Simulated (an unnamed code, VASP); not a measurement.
## AlN: VASP beside the unnamed code

One calculation is typed for both programs; each brings its own data sets and cutoff. How far apart do they land?

Calculated with the unnamed code; plane waves, with VASP 6.6.1 beside it; single point at PBEsol, single point at PBE and single point at r2SCAN with rVV10.

## Step 1: The starting structure

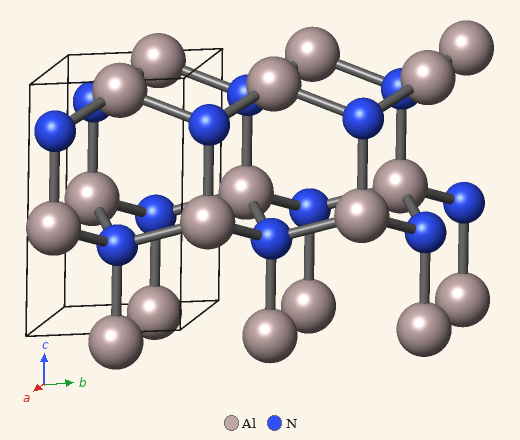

The starting structure, seen slightly off an axis (aluminium light grey, nitrogen blue). 2×3×1 cells are drawn. Some periodic images of atoms are drawn too.

## Step 2: VASP: single point, PBEsol

With cell and atoms fixed, the geometry can't cause a difference; cores, projectors, grids and the points listed under the comparison can.

Lines of VASP's logs that name or quote its potential files are left out.

INCAR reads:

```
SYSTEM = AlN
PREC = Accurate
ENCUT = 520
EDIFF = 1E-05
NELM = 100
ISMEAR = 0
SIGMA = 0.05
LREAL = .FALSE.
ALGO = Normal
GGA = PS
NBANDS = 14
LORBIT = 11
LWAVE = .FALSE.
LCHARG = .FALSE.
KPAR = 8
```

POSCAR reads:

```
AlN
1.0
    3.1110000000      0.0000000000      0.0000000000
   -1.5555000000      2.6942050312      0.0000000000
    0.0000000000      0.0000000000      4.9780000000
Al N
2 2
Direct
    0.6666666667      0.3333333333      0.5000000000
    0.3333333333      0.6666666667      0.0000000000
    0.6666666667      0.3333333333      0.8850000000
    0.3333333333      0.6666666667      0.3850000000
```

KPOINTS reads:

```
Automatic mesh
0
Gamma
8 8 4
0 0 0
```

Potentials, in the order of the species: Al and N (PBE family, release 64).

The run is started by

```bash
mpirun -np 8 vasp_std
```

Numbers of over 12 decimals in the logs are rounded to 6 here.

Log:

```text
[banner, memory and clock lines left out]
running    8 mpi-ranks, on    1 nodes
 distrk:  each k-point on    1 cores,    8 groups
 distr:  one band on    1 cores,    1 groups

 POSCAR found type information on POSCAR AlN
 POSCAR found :  2 types and       4 ions
|                                                                             |
|           W    W    AA    RRRRR   N    N  II  N    N   GGGG   !!!           |
|           W    W   A  A   R    R  NN   N  II  NN   N  G    G  !!!           |
|           W    W  A    A  R    R  N N  N  II  N N  N  G       !!!           |
|           W WW W  AAAAAA  RRRRR   N  N N  II  N  N N  G  GGG   !            |
|           WW  WW  A    A  R   R   N   NN  II  N   NN  G    G                |
|           W    W  A    A  R    R  N    N  II  N    N   GGGG   !!!           |
|                                                                             |
|     For optimal performance we recommend to set                             |
|       NCORE = 2 up to number-of-cores-per-socket                            |
|     NCORE specifies how many cores store one orbital (NPAR=cpu/NCORE).      |
|     This setting can greatly improve the performance of VASP for DFT.       |
|     The default, NCORE=1 might be grossly inefficient on modern             |
|     multi-core architectures or massively parallel machines. Do your        |
|     Unfortunately you need to use the default for GW and RPA                |
|     calculations (for HF NCORE is supported but not extensively tested      |
|     yet).                                                                   |
|                                                                             |

|                                                                             |
|               ----> ADVICE to this user running VASP <----                  |
|                                                                             |
|     You enforced a specific xc type in the INCAR file but a different       |
|     [... a line on the potential file left out ...]
|     I HOPE YOU KNOW WHAT YOU ARE DOING!                                     |
|                                                                             |

 LDA part: xc-table for (Slater+PW92), standard interpolation
 POSCAR, INCAR and KPOINTS ok, starting setup
 FFT: planning ... GRIDC
 FFT: planning ... GRID_SOFT
 FFT: planning ... GRID
 WAVECAR not read
 entering main loop
       N       E                     dE             d eps       ncg     rms          rms(c)
DAV:   1     0.453803270323E+02    0.45380E+02   -0.74420E+03   840   0.102E+03
DAV:   2    -0.317322787814E+02   -0.77113E+02   -0.70287E+02  1126   0.204E+02
DAV:   3    -0.357365602405E+02   -0.40043E+01   -0.39875E+01  1098   0.496E+01
DAV:   4    -0.357654953675E+02   -0.28935E-01   -0.28929E-01   996   0.472E+00
DAV:   5    -0.357658612826E+02   -0.36592E-03   -0.36591E-03  1068   0.545E-01    0.117E+01
DAV:   6    -0.313581833297E+02    0.44077E+01   -0.11893E+01  1038   0.256E+01    0.425E+00
DAV:   7    -0.313460979010E+02    0.12085E-01   -0.70107E-01   918   0.589E+00    0.288E+00
DAV:   8    -0.313149727670E+02    0.31125E-01   -0.84590E-02  1026   0.264E+00    0.539E-01
DAV:   9    -0.313091454522E+02    0.58273E-02   -0.19018E-02  1134   0.102E+00    0.248E-01
DAV:  10    -0.313095358860E+02   -0.39043E-03   -0.17998E-03   954   0.287E-01    0.157E-01
DAV:  11    -0.313094507713E+02    0.85115E-04   -0.17430E-04  1074   0.101E-01    0.345E-02
DAV:  12    -0.313094493960E+02    0.13753E-05   -0.72228E-06   706   0.243E-02
   1 F= -.31309449E+02 E0= -.31309449E+02  d E =-.392388E-12
```

OUTCAR, selected parts (step 2):

```text
ion  position               nearest neighbor table
   1  0.667  0.333  0.500-   4 1.89   4 1.89   4 1.89   3 1.92   2 3.07   2 3.07   2 3.07   2 3.07
                             2 3.07   2 3.07
   2  0.333  0.667  0.000-   3 1.89   3 1.89   3 1.89   4 1.92   1 3.07   1 3.07   1 3.07   1 3.07
                             1 3.07   1 3.07
   3  0.667  0.333  0.885-   2 1.89   2 1.89   2 1.89   1 1.92
   4  0.333  0.667  0.385-   1 1.89   1 1.89   1 1.89   2 1.92

  LATTYP: Found a hexagonal cell.
 ALAT       =     3.1110000000
 C/A-ratio  =     1.6001285760

 Subroutine GETGRP returns: Found 12 space group operations
 (whereof  6 operations were pure point group operations)

The static configuration has the point symmetry C_3v.
 The point group associated with its full space group is C_6v.

 Found     30 irreducible k-points:

   k-points           NKPTS =     30   k-points in BZ     NKDIM =     30   number of bands    NBANDS=     14

   dimension x,y,z NGX =    24 NGY =   24 NGZ =   40
   dimension x,y,z NGXF=    48 NGYF=   48 NGZF=   80

   ENCUT  =  520.0 eV  38.22 Ry    6.18 a.u.   5.78  5.78  9.26*2*pi/ulx,y,z

   NELECT =      16.0000    total number of electrons

 k-points in reciprocal lattice and weights: Automatic mesh
   0.00000000  0.00000000  0.00000000       0.004
   0.12500000 -0.00000000  0.00000000       0.023
   0.25000000 -0.00000000  0.00000000       0.023
   0.37500000 -0.00000000  0.00000000       0.023
   0.50000000 -0.00000000  0.00000000       0.012
   0.12500000  0.12500000  0.00000000       0.023
   0.25000000  0.12500000  0.00000000       0.047
   0.37500000  0.12500000  0.00000000       0.047
   0.25000000  0.25000000  0.00000000       0.023
[...]
0.25000000  0.25000000  0.50000000       0.023
   0.37500000  0.25000000  0.50000000       0.023

 average (electrostatic) potential at core
       1 -71.3548       2 -71.3548       3 -59.9875       4 -59.9875

 E-fermi :   6.3485

 k-point     1 :       0.0000    0.0000    0.0000
  band No.  band energies     occupation
    ...
      4       5.1780      2.00000
      5       5.1780      2.00000
      6       5.8337      2.00000
      7       5.8337      2.00000
      8       6.1279      2.00000
      9      10.2180      0.00000
     10      12.6588      0.00000
     11      16.6291      0.00000
     12      17.1094      0.00000
     13      17.1094      0.00000
    ...

 k-point     2 :       0.1250   -0.0000    0.0000
  band No.  band energies     occupation
    ...
      4       4.3022      2.00000
      5       4.9335      2.00000
      6       5.0085      2.00000
      7       5.7970      2.00000
      8       6.0330      2.00000
      9      11.0464      0.00000
     10      13.3917      0.00000
     11      15.7772      0.00000
     12      16.0355      0.00000
     13      17.6763      0.00000
    ...

 k-point     3 :       0.2500   -0.0000    0.0000
  band No.  band energies     occupation
    ...
      4       2.5676      2.00000
      5       3.5758      2.00000
      6       4.4665      2.00000
      7       5.6336      2.00000
      8       5.6763      2.00000
      9      12.1790      0.00000
     10      13.5612      0.00000
     11      14.0915      0.00000
     12      16.0195      0.00000
     13      17.5118      0.00000
    ...

  Total        0.3015507      0.3015507     -0.2186679      0.0000000      0.0000000      0.0000000
  in kB       11.5793806     11.5793806     -8.3967262      0.0000000      0.0000000      0.0000000
  external PRESSURE =       4.9206783 kB  Pullay stress =       0.0000000 kB

  energy-cutoff  :      520.00
  volume of cell :       41.72
      direct lattice vectors                 reciprocal lattice vectors
     3.111000000  0.000000000  0.000000000     0.321440051  0.185583500  0.000000000
    -1.555500000  2.694205031  0.000000000     0.000000000  0.371167000  0.000000000
     0.000000000  0.000000000  4.978000000     0.000000000  0.000000000  0.200883889

 POSITION                                       TOTAL-FORCE (eV/Angst)
 -----------------------------------------------------------------------------------
      1.55550      0.89807      2.48900        -0.000000     -0.000000      0.177903
     -0.00000      1.79614      0.00000        -0.000000     -0.000000      0.177903
      1.55550      0.89807      4.40553        -0.000000      0.000000     -0.177903
     -0.00000      1.79614      1.91653         0.000000     -0.000000     -0.177903
 -----------------------------------------------------------------------------------
    total drift:                               -0.000000      0.000000      0.000691

  FREE ENERGIE OF THE ION-ELECTRON SYSTEM (eV)
  ---------------------------------------------------
  free  energy   TOTEN  =       -31.3094493960 eV

  energy  without entropy=      -31.3094493960  energy(sigma->0) =      -31.30944940

 total charge
# of ion       s       p       d       tot
------------------------------------------
    1        0.369   0.443   0.000   0.812
    2        0.369   0.443   0.000   0.812
    3        1.217   2.628   0.000   3.846
    4        1.217   2.628   0.000   3.846
--------------------------------------------------
tot          3.173   6.142   0.000   9.315

[... 3 further parts left out ...]
```

The run ends at a pressure of 0.49 GPa, with forces up to 0.18 eV/Å.

## Step 3: unnamed code: single point, PBEsol

The unnamed code runs on its default PAW (the set named soft_2) files.

The same cell, functional, mesh and smearing now go to the unnamed code, which takes its cutoff from its data sets.

input.yaml reads:

```yaml
crystal:
  lattice:
    - [3.111, 0.0, 0.0]
    - [-1.5555, 2.6942050312, 0.0]
    - [0.0, 0.0, 4.978]
  atoms:
    - { symbol: Al, position: [0.6666666667, 0.3333333333, 0.5] }
    - { symbol: Al, position: [0.3333333333, 0.6666666667, 0.0] }
    - { symbol: "N", position: [0.6666666667, 0.3333333333, 0.885] }
    - { symbol: "N", position: [0.3333333333, 0.6666666667, 0.385] }
hamiltonian:
  xc: pbesol
  pseudopotentials: { kind: paw }
kpoints:
  mp_grid: { grid: [8, 8, 4] }
scf:
  occupations: { method: gaussian, width: 0.05 }
  n_extra_bands: 5
output:
  forces: true
  stress: true
  eigenvalues: true
```

The run is started by

```bash
dft run input.yaml --threads 2 --pin off --max-ram 4608MiB --backend cpu --events-out ev --progress --plain --runs-dir out
```

Log:

```text
scf.n_extra_bands = 5 over 8 filled bands (N_el = 16.0): the run solves 13 bands
Engine: dft, aarch64-unknown-linux-gnu
Pseudopotentials: kind: paw
Pseudopotential: Al, paw, valence charge 3, recommended cutoff 420 eV (normal), Al.paw
Pseudopotential: N, paw, valence charge 5, recommended cutoff 420 eV (normal), N.paw
Functional definition: PBEsol
  exchange = pbesol_x
  correlation = pbesol_c
Crystal: 4 atoms, lattice volume = 41.724 Å³
Basis set: ecut = 420 eV, 809 PW (Γ), exchange–correlation on 48×48×72 points (8 copies of the dense FFT grid, shifted against one another)
Bands: 13, of which v1, the nominal top of the filled ones, is band 8 counted from 1 (7 counted from 0)
Symmetry: 12 space group operations
Space group: P63mc (ITA 186), of the structure as read, at distance tolerance 3.5e-5 Å
k-points: 30 of 256 (time reversal used)
Non-local potential: Al, projectors of the file, l = 0: 2, l = 1: 2, l = 2: 1
Non-local potential: N, projectors of the file, l = 0: 2, l = 1: 2, l = 2: 1
PAW form: soft (Blöchl's): semilocal exchange-correlation on the pseudo side does not see the compensation charge
PAW frozen core: Al, regenerated for the run's functional, and the local potential with it (the file was generated under x = pbe(κ = 0.804, μ = 0.219515), c = pbe(β = 0.066725))
PAW frozen core: N, regenerated for the run's functional, and the local potential with it (the file was generated under x = pbe(κ = 0.804, μ = 0.219515), c = pbe(β = 0.066725))
PAW one-centre angular grid: Al, 110 points (default); XC on 64 Gauss nodes
PAW one-centre angular grid: N, 110 points (default); XC on 64 Gauss nodes
Initial density: superposition of atomic densities (neutral atoms: chi_scale 0, normalization atom), corrected by the library's trained network
Initial wavefunctions: pseudopotential atomic-orbital guess
Functional: x = pbesol(κ = 0.804, μ = 0.123457), c = pbesol(β = 0.046)
SCF iter   1: F=—  HF=-1811.927649 eV  |F-HF|=—  |Δ(HF+E_count)|=         —  Δρ=1.04e-2  dr2=4.78e-2  ethr=1.77e-3  ⟨swp⟩=5.5  Hψ=2464  notcnv=0
preconditioner: auto → none  [insulator: Δε(μ)=3.994 eV  Ē_g=13.639 eV  σ=0.050 eV  W_gap=1.00  n_scr=2 (ndim 8)  ℏωp=23.0 eV  f_vac=0.000  D(μ)=0.00/eV (n_scr^D=0)  ε∞_Penn≈3.8]
SCF iter   2: F=—  HF=-1811.914228 eV  |F-HF|=—  |Δ(HF+E_count)|=   1.34e-2  Δρ=1.71e-3  dr2=1.48e-3  ethr=2.99e-4  ⟨swp⟩=2.9  Hψ=884  notcnv=0  defer=23
SCF iter   3: F=—  HF=-1811.913875 eV  |F-HF|=—  |Δ(HF+E_count)|=   3.53e-4  Δρ=4.66e-4  dr2=4.76e-5  ethr=9.24e-6  ⟨swp⟩=2.6  Hψ=586  notcnv=0  defer=26
SCF iter   4: F=—  HF=-1811.913734 eV  |F-HF|=—  |Δ(HF+E_count)|=   1.40e-4  Δρ=1.57e-5  dr2=4.08e-8  ethr=6.25e-10  ⟨swp⟩=7.4  Hψ=2387  notcnv=0
iter 5 did not close the SCF: its close was put off for the readings that it lacked (scf_convergence_deferred on its scf_iter line)
SCF iter   5: F=-1811.913734 eV  HF=-1811.913734 eV  |F-HF|=5.33e-10  |Δ(HF+E_count)|=   1.50e-8  Δρ=2.37e-6  dr2=8.14e-10  ethr=2.55e-10  ⟨swp⟩=2.0  Hψ=541  notcnv=0
SCF iter   6: F=-1811.913734 eV  HF=-1811.913734 eV  |F-HF|=2.39e-11  |Δ(HF+E_count)|=  6.78e-10  Δρ=3.62e-7  dr2=3.87e-11  ethr=5.09e-12  ⟨swp⟩=1.3  Hψ=1134  notcnv=0
SCF 1 converged in 6 iterations: F = -1811.913734 eV  dr2 = 3.87e-11
  greatest PAW one-centre occupation: 0.785 electrons in one spin orbital (limit 2), on the N atom at site 3 (counted from 0), in its partial waves of l = 0
SCF converged after 6 iterations
Free energy (F): -1811.913734 eV
Harris-Foulkes:  -1811.913734 eV  (|F-HF|=2.39e-11)
Internal energy: -1811.913734 eV  (E = F + TS)
E sigma→0 (E₀):  -1811.913734 eV
Fermi energy:    9.157524 eV
--- Per-component energies (eV) ---
  E_band       = 28.922585
  E_kinetic    = 317.755248
  E_local      = -445.649925  (includes V_loc(G=0)·N_el)
  E_nonlocal   = 111.318450
  E_hartree    = 153.576783
  E_xc         = -201.456158
  E_vxc        = -215.024995  (∫ρ·V_xc dr)
  E_paw        = -1155.517836  (= ΣΔE_a)
  E_vpaw       = -46.629940  (= ΣTr[D̂ρ^β])
  E_aug_tail   = 0.000187  (compensation charges beyond the density's cutoff)
  E_ewald      = -592.034960
  E_core_change = 0.094476  (= ΣΔE_core)
  E_smearing   = -0.000000  (= −TS)
  E_closure    = 0.000000  (closes the sum)
  Σ components = -1811.913734   (vs F -1811.913734, Δ=0.00e0)
--- Forces (eV/Å), atoms counted from 1 ---
  atom   1  Al     0.00000000     0.00000000     0.17669001
  atom   2  Al    -0.00000000    -0.00000000     0.17669001
  atom   3  N      0.00000000    -0.00000000    -0.17668992
  atom   4  N     -0.00000000     0.00000000    -0.17668992
  max |Σ_I F_I| component: 1.73e-7 eV/Å
--- Stress (GPa, compression-positive) ---
        1.222536       0.000000       0.000000
       -0.000000       1.222536       0.000000
        0.000000       0.000000      -0.754098
  P = ⅓ Tr σ = 0.5637 GPa (5.637 kbar)
--- Band table (eV; the first three rows and the last of 30) ---
  k-point 0: bands = [... 4 lower, 6.1704, 6.8261, 6.8261, 7.1207, 11.1943, 13.6448, 17.6162, 18.0985, ... 1 higher]
  k-point 1: bands = [... 4 lower, 6.2616, 6.2616, 6.7251, 6.7251, 12.1723, 13.7681, 17.2711, 18.0694, ... 1 higher]
  k-point 2: bands = [... 4 lower, 6.4884, 6.4884, 6.4884, 6.4884, 13.4706, 13.4706, 17.2964, 17.2964, ... 1 higher]
  k-point 29: bands = [... 4 lower, 3.5121, 3.5121, 6.2547, 6.2547, 13.8160, 13.8160, 15.3936, 15.3936, ... 1 higher]
```

Wall time 1.8 s (2 threads of Arm Neoverse N1, shared host); peak memory 0.28 GiB; 3.3 s of CPU time.

Reading the cycles: dr2 is the Hartree energy of the density residual (eV), the measure of convergence; HF is the Harris–Foulkes estimate of the energy, which meets the free energy F at convergence.

The run ends at a pressure of 0.56 GPa, with forces up to 0.18 eV/Å.

## Step 4: Comparison

Known differences besides the PAW data sets themselves: the cutoff is 420 eV in the unnamed code and 520 eV in VASP; the unnamed code makes its cores anew for this functional, VASP keeps those of its PBE data sets; VASP leaves aspherical gradient terms in its spheres out (LASPH is not set), the unnamed code keeps them. Total energies have different zeros and are not compared.

Both answers:

| quantity | unnamed code | VASP | difference |
| --- | --- | --- | --- |
| pressure (GPa) | 0.56 | 0.49 | +0.07 |
| gap on the k mesh (eV) | 4.074 | 4.090 | -0.017 |

Forces (eV/Å; atoms numbered as in POSCAR):

| atom | unnamed code x, y, z | VASP x, y, z |
| --- | --- | --- |
| Al1 | 0.000, 0.000, 0.177 | 0.000, 0.000, 0.178 |
| Al2 | 0.000, 0.000, 0.177 | 0.000, 0.000, 0.178 |
| N3 | 0.000, 0.000, -0.177 | 0.000, 0.000, -0.178 |
| N4 | 0.000, 0.000, -0.177 | 0.000, 0.000, -0.178 |

The forces differ by 0.7 meV/Å r.m.s., which is 0.7 % of the r.m.s. force of 0.10 eV/Å (both taken over all components). The unnamed code's pressure holds a Pulay correction of 0.52 GPa; VASP's holds none.

## Step 5: unnamed code: single point, PBE

With cell and atoms fixed, the geometry can't cause a difference; cores, projectors, grids and the points listed under the comparison can. The cell compared in this pair holds 41.89 Å³, against 41.72 Å³ for the pair before.

The cell is a member of a volume series, scaled by 0.985 from a relaxed one, so a pressure remains.

input.yaml reads:

```yaml
crystal:
  lattice:
    - [3.11291724, 0.0, 0.0]
    - [-1.55645862, 2.69586541, 0.0]
    - [0.0, 0.0, 4.99121289]
  atoms:
    - { symbol: Al, position: [0.66666667, 0.33333333, 0.50175264] }
    - { symbol: Al, position: [0.33333333, 0.66666667, 0.00175264] }
    - { symbol: "N", position: [0.66666667, 0.33333333, 0.88324736] }
    - { symbol: "N", position: [0.33333333, 0.66666667, 0.38324736] }
hamiltonian:
  xc: pbe
  pseudopotentials: { kind: paw }
kpoints:
  mp_grid: { grid: [8, 8, 4] }
scf:
  occupations: { method: gaussian, width: 0.03 }
  n_extra_bands: 5
output:
  forces: true
  stress: true
  eigenvalues: true
```

Log:

```text
[...]
Crystal: 4 atoms, lattice volume = 41.886 Å³
Basis set: ecut = 420 eV, 833 PW (Γ), exchange–correlation on 48×48×72 points (8 copies of the dense FFT grid, shifted against one another)
Bands: 13, of which v1, the nominal top of the filled ones, is band 8 counted from 1 (7 counted from 0)
Symmetry: 12 space group operations
[...]
k-points: 30 of 256 (time reversal used)
[...]
k-point 0: bands = [... 4 lower, 6.2678, 6.9105, 6.9105, 7.1151, 11.2935, 13.7743, 17.7002, 18.2735, ... 1 higher]
  k-point 1: bands = [... 4 lower, 6.3574, 6.3574, 6.8121, 6.8121, 12.2582, 13.8895, 17.3684, 18.2431, ... 1 higher]
  k-point 2: bands = [... 4 lower, 6.5800, 6.5800, 6.5800, 6.5800, 13.5655, 13.5655, 17.4259, 17.4259, ... 1 higher]
  k-point 29: bands = [... 4 lower, 3.6434, 3.6434, 6.2885, 6.2885, 13.9687, 13.9687, 15.5611, 15.5611, ... 1 higher]
[key lines of the parts left out:]
SCF converged after 6 iterations
Free energy (F): -1848.500946 eV
Fermi energy:    9.204258 eV
P = ⅓ Tr σ = 3.2946 GPa (32.946 kbar)
```

Run time: 1.6 s. Hardware: 2 threads; peak memory 0.28 GiB; 2.9 s of CPU time.

The run ends at a pressure of 3.29 GPa, with forces up to 0.0067 eV/Å.

(Part 1 of 2 ends here.)

[Lines on the potential files, build, host, timing and source positions are cut from VASP's logs without a mark.]

[Logs are printed without paths, hosts, clocks, repeated set-up lines and the standing remarks that a program may print on its own settings, such as how far it seeks lower states.]

[Hosts, paths, dates, database ids (printed as entryN), source tags and the programs' standing remarks are cut or masked in the printed files.]
